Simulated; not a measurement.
# Collinear magnetic orders of CrTe, part 2 of 2

A self-consistent run ends on one state, which hangs on the start. Several orders of CrTe are therefore started and their energies compared.

Plane-wave spin-polarised DFT; first run at PBEsol with U = 3.5 eV on Cr d; each input names its own settings.

So far, largest site moment (μB): step 2 (run 1 (ferro ++)) 3.86; step 3 (start 2: antiferro q=(0,0,1/2) +−+−) 3.83.

### Step 4. Run 3 (antiferro q=(0,1/2,0) +−+−)

Level of this step: PBEsol with U = 3.5 eV on Cr d; plane-wave spin-polarised DFT, collinear, default PAW files, self-consistent single point.

A self-consistent run from these starting moments shows which magnetic state they lead to.

The shells start from the occupation matrices of the lowest run so far, in the hope that the orders share one orbital state.

This order needs a doubled cell of 8 atoms.

This run holds the same structure in another cell (b 3.981 → 7.962 Å, c 12.422 → 6.211 Å).

Input file input.yaml:

```yaml
crystal:
  lattice:
    - [3.981, 0.0, 0.0]
    - [-3.981, 6.895294265, 0.0]
    - [0.0, 0.0, 6.211]
  atoms:
    - { symbol: Cr, position: [0.0, 0.0, 0.0], spin: 3.0 }
    - { symbol: Cr, position: [0.0, 0.5, 0.0], spin: -3.0 }
    - { symbol: Cr, position: [0.0, 0.0, 0.5], spin: 3.0 }
    - { symbol: Cr, position: [0.0, 0.5, 0.5], spin: -3.0 }
    - { symbol: Te, position: [0.3333333333, 0.3333333334, 0.25] }
    - { symbol: Te, position: [0.3333333333, 0.8333333333, 0.25] }
    - { symbol: Te, position: [0.6666666667, 0.1666666666, 0.75] }
    - { symbol: Te, position: [0.6666666667, 0.6666666666, 0.75] }
magnetization:
  spin_polarized: true
kpoints:
  mp_grid: { grid: [8, 4, 6] }
hamiltonian:
  xc: pbesol
  hubbard:
    occupation_matrices:
      a0_more:
        matrix:
          - [0.9763, 0.0, 0.0, 0.0, 0.0]
          - [0.0, 0.8836, 0.0, 0.0, -0.0697]
          - [0.0, 0.0, 0.8836, -0.0697, 0.0]
          - [0.0, 0.0, -0.0697, 0.9325, 0.0]
          - [0.0, -0.0697, 0.0, 0.0, 0.9325]
      a0_less:
        matrix:
          - [0.0425, 0.0, 0.0, 0.0, 0.0]
          - [0.0, 0.098, 0.0, 0.0, 0.0468]
          - [0.0, 0.0, 0.098, 0.0468, 0.0]
          - [0.0, 0.0, 0.0468, 0.0662, 0.0]
          - [0.0, 0.0468, 0.0, 0.0, 0.0662]
      a1_more:
        matrix:
          - [0.9763, 0.0, 0.0, 0.0, 0.0]
          - [0.0, 0.8836, 0.0, 0.0, 0.0697]
          - [0.0, 0.0, 0.8836, 0.0697, 0.0]
          - [0.0, 0.0, 0.0697, 0.9325, 0.0]
          - [0.0, 0.0697, 0.0, 0.0, 0.9325]
      a1_less:
        matrix:
          - [0.0425, 0.0, 0.0, 0.0, 0.0]
          - [0.0, 0.098, 0.0, 0.0, -0.0468]
          - [0.0, 0.0, 0.098, -0.0468, 0.0]
          - [0.0, 0.0, -0.0468, 0.0662, 0.0]
          - [0.0, -0.0468, 0.0, 0.0, 0.0662]
    sites:
      - { site: 0, l: d, u_eff: 3.5, starting_ns: [{ spin: up, occupation_matrix: a0_more }, { spin: down, occupation_matrix: a0_less }] }
      - { site: 1, l: d, u_eff: 3.5, starting_ns: [{ spin: up, occupation_matrix: a0_less }, { spin: down, occupation_matrix: a0_more }] }
      - { site: 2, l: d, u_eff: 3.5, starting_ns: [{ spin: up, occupation_matrix: a1_more }, { spin: down, occupation_matrix: a1_less }] }
      - { site: 3, l: d, u_eff: 3.5, starting_ns: [{ spin: up, occupation_matrix: a1_less }, { spin: down, occupation_matrix: a1_more }] }
scf:
  occupations: { method: fermi_dirac, width: 0.1 }
  lower_state_search: "off"
checkpoint:
  write: ground.run
  compress: false
  write_wavefunctions: false
  write_every: 100000
```

Started as:

```console
dft run input.yaml --threads 2 --pin off --max-ram 5120MiB --backend cpu --events-out ev --progress --plain --runs-dir out
```

Numbers of over 12 decimals in the logs are rounded to 6 here.

The program printed:

```text
[...]
Crystal: 8 atoms, lattice volume = 170.493 Å³
Basis set: ecut = 420 eV, 3351 PW (Γ)
Bands: 80, of which v1, the nominal top of the filled ones, is band 60 counted from 1 (59 counted from 0)
Symmetry: 8 space group operations
[...]
k-points: 52 of 192
[...]
Starting moments: Σ|m| = 12 μB on 4 of 8 sites
[...]
Free energy (F): -40995.732882 eV
[...]
Internal energy: -40995.581408 eV  (E = F + TS)
E sigma→0 (E₀):  -40995.657145 eV
Entropy (-TS):   -0.151474 eV (-18.934 meV/atom)
Fermi energy:    12.995071 eV
[...]
--- Specified on-site occupations, and those of the state reported ---
  electrons in the specified blocks: 19.9176 specified, 19.8964 found
[...]
Occupation matrices written to <dir>
[key lines of the parts left out:]
SCF converged after 13 iterations
Magnetization: -0.0001 μB (60.0000 up, 60.0000 down)
```

Elapsed: 45 s, on 2 threads of Arm Neoverse V2, shared host; peak memory 1.4 GiB; 88 s of CPU time.

Site moment by atom:

```
atom  site moment (μB)
 Cr1              3.80
 Cr2             -3.80
 Cr3              3.80
 Cr4             -3.80
 Te5              0.04
 Te6             -0.04
 Te7             -0.04
 Te8              0.04
```

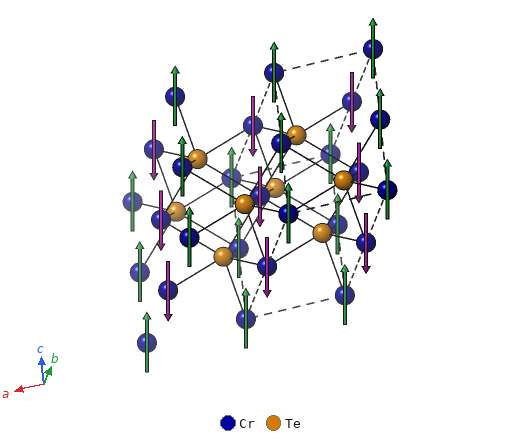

Site moment as arrows, the longest 3.80 μB. Up and down stand for the sign. Arrows give size and sign along the axis of quantisation, drawn up and down the page. The two directions have two colours. Bonds to atoms that aren't drawn are left out. 2×1×1 cells are drawn. Some periodic images of atoms are drawn too.

The run ends antiferromagnetic, with moments up to 3.80 μB, 98.3 meV an atom above the first run in free energy.

### Step 5. Order 4, typed as antiferro +−

To compare like with like, the orbital state of the lowest run so far is carried over.

Input file input.yaml:

```yaml
crystal:
  lattice:
    - [3.981, 0.0, 0.0]
    - [-1.9905, 3.4476471325, 0.0]
    - [0.0, 0.0, 6.211]
  atoms:
    - { symbol: Cr, position: [0.0, 0.0, 0.0], spin: 3.0 }
    - { symbol: Cr, position: [0.0, 0.0, 0.5], spin: -3.0 }
    - { symbol: Te, position: [0.3333333333, 0.6666666667, 0.25] }
    - { symbol: Te, position: [0.6666666667, 0.3333333333, 0.75] }
magnetization:
  spin_polarized: true
kpoints:
  mp_grid: { grid: [8, 8, 6] }
hamiltonian:
  xc: pbesol
  hubbard:
    occupation_matrices:
      a0_more:
        matrix:
          - [0.9763, 0.0, 0.0, 0.0, 0.0]
          - [0.0, 0.8836, 0.0, 0.0, -0.0697]
          - [0.0, 0.0, 0.8836, -0.0697, 0.0]
          - [0.0, 0.0, -0.0697, 0.9325, 0.0]
          - [0.0, -0.0697, 0.0, 0.0, 0.9325]
      a0_less:
        matrix:
          - [0.0425, 0.0, 0.0, 0.0, 0.0]
          - [0.0, 0.098, 0.0, 0.0, 0.0468]
          - [0.0, 0.0, 0.098, 0.0468, 0.0]
          - [0.0, 0.0, 0.0468, 0.0662, 0.0]
          - [0.0, 0.0468, 0.0, 0.0, 0.0662]
      a1_more:
        matrix:
          - [0.9763, 0.0, 0.0, 0.0, 0.0]
          - [0.0, 0.8836, 0.0, 0.0, 0.0697]
          - [0.0, 0.0, 0.8836, 0.0697, 0.0]
          - [0.0, 0.0, 0.0697, 0.9325, 0.0]
          - [0.0, 0.0697, 0.0, 0.0, 0.9325]
      a1_less:
        matrix:
          - [0.0425, 0.0, 0.0, 0.0, 0.0]
          - [0.0, 0.098, 0.0, 0.0, -0.0468]
          - [0.0, 0.0, 0.098, -0.0468, 0.0]
          - [0.0, 0.0, -0.0468, 0.0662, 0.0]
          - [0.0, -0.0468, 0.0, 0.0, 0.0662]
    sites:
      - { site: 0, l: d, u_eff: 3.5, starting_ns: [{ spin: up, occupation_matrix: a0_more }, { spin: down, occupation_matrix: a0_less }] }
      - { site: 1, l: d, u_eff: 3.5, starting_ns: [{ spin: up, occupation_matrix: a1_less }, { spin: down, occupation_matrix: a1_more }] }
scf:
  occupations: { method: fermi_dirac, width: 0.1 }
  lower_state_search: "off"
checkpoint:
  write: ground.run
  compress: false
  write_wavefunctions: false
  write_every: 100000
```

The program printed:

```text
[...]
Crystal: 4 atoms, lattice volume = 85.246 Å³
Basis set: ecut = 420 eV, 1701 PW (Γ)
Bands: 40, of which v1, the nominal top of the filled ones, is band 30 counted from 1 (29 counted from 0)
Symmetry: 12 space group operations
[...]
k-points: 50 of 384
[...]
Starting moments: Σ|m| = 6 μB on 2 of 4 sites
[...]
Free energy (F): -20497.729730 eV
[...]
Internal energy: -20497.617453 eV  (E = F + TS)
E sigma→0 (E₀):  -20497.673592 eV
Entropy (-TS):   -0.112277 eV (-28.069 meV/atom)
Fermi energy:    12.849723 eV
[...]
--- Specified on-site occupations, and those of the state reported ---
  electrons in the specified blocks: 9.9588 specified, 9.9556 found
[...]
Occupation matrices written to <dir>
[key lines of the parts left out:]
SCF converged after 13 iterations
Magnetization: 0.0000 μB (30.0000 up, 30.0000 down)
```

The job ended after 9.5 s (2 threads; peak memory 0.58 GiB).

The run ends antiferromagnetic, with moments up to 3.81 μB, 132 meV an atom above the first run in free energy.

### Step 6. Energies of the orders

Lowest of the starts tried; no proof of the ground state. Ranking, by row:

```
               typed order        final state  order kept  energy over the lowest (meV an atom)  energy (meV a magnetic atom)  largest moment (μB)  net moment (μB a cell)  atoms
                  ferro ++      ferromagnetic         yes                                     0                             0                3.861                   8.001      4
antiferro q=(0,0,1/2) +-+-  antiferromagnetic         yes                                 67.07                         134.1                3.833                       0      8
antiferro q=(0,1/2,0) +-+-  antiferromagnetic         yes                                 98.31                         196.6                3.803                       0      8
              antiferro +-  antiferromagnetic         yes                                 132.5                           265                3.805                       0      4
```

### Step 7. Do the couplings give these energies?

Couplings from a run on the lowest state (constrained moments), the nearest shells, then any above a tenth of the largest J:

```
 pair  distance (Å)  mean J (meV)  range within the shell (meV)
Cr–Cr          3.11         -11.5                             0
Cr–Cr          3.98          3.02                             0
Cr–Cr          5.05          5.73                             0
Cr–Cr          6.21          1.13                             0
Cr–Cr          6.90        0.0944                             0
Cr–Cr          7.38         0.877                             0
Cr–Cr          7.56         0.461                             0
Cr–Cr          7.96         0.258                             0
Cr–Cr          9.28         0.870                           1.5
```

With E = −Σ J e·e over ordered pairs, summed pair by pair out to 11.59 Å, the orders cost (meV a magnetic atom):

```
               typed order  self-consistent  from the couplings
                  ferro ++              0.0                 0.0
antiferro q=(0,0,1/2) +-+-            134.1               107.3
antiferro q=(0,1/2,0) +-+-            196.6               153.7
              antiferro +-            265.0               110.0
```

### Step 8. Results

* lowest state found: ferromagnetic (typed ferro ++)
* largest site moment in that state: 3.86 μB
* net moment a cell in that state: 8 μB
* next state: antiferromagnetic, 134 meV a magnetic atom higher

What this shows: Of the runs that finished, the ferromagnetic state from the start «ferro ++» lies lowest, with moments up to 3.86 μB, 134 meV a magnetic atom below the next, an antiferromagnetic state. The moments on Cr change by no more than 2 % between the orders, so they keep their size. The couplings rank the orders otherwise than the self-consistent runs; why was not tested.

Caveats: Only free energies at a smearing of 0.1 eV are compared; with states at the Fermi level the differences shift at zero width. Only 4 distinct collinear end states were compared; further patterns, canted and longer-period orders are not in the ranking. Computed site moments are spin alone, and a bulk measurement is set against the net moment of the parallel state; measured ones hold the orbital part as well. The cell is a database entry; whether it is the phase that this substance takes at low temperature was not checked, so the results belong to this structure alone. This state has no gap, for one spin at least. Whether the real crystal is a metal was not checked: correlation or a distortion that this level or cell lacks can open a gap in such compounds, and a U can create order in a metal.

Calculation against experiment:

| quantity | measured | PBEsol with U = 3.5 eV on Cr d |
| --- | --- | --- |
| moment (net of the parallel state, a Cr) (μB) | 2.3 | 4.00 (+73.9 %) |

Measured values from pmc:8478980 (2021).

How well it matches: The moment is off by +73.9 %. No cell relaxation is part of this session.

[Logs and program files are shortened in this print: banners, set-up blocks, solver, clock and traceback lines can be left out without a mark of their own.]

[Logs are printed without paths, hosts, clocks, repeated set-up lines and the standing remarks that a program may print on its own settings, such as how far it seeks lower states.]

[Hosts, paths, dates, database ids (printed as entryN), source tags and the programs' standing remarks are cut or masked in the printed files.]

[Where a cell is said to come from a database of computed structures, the database is the Materials Project.]
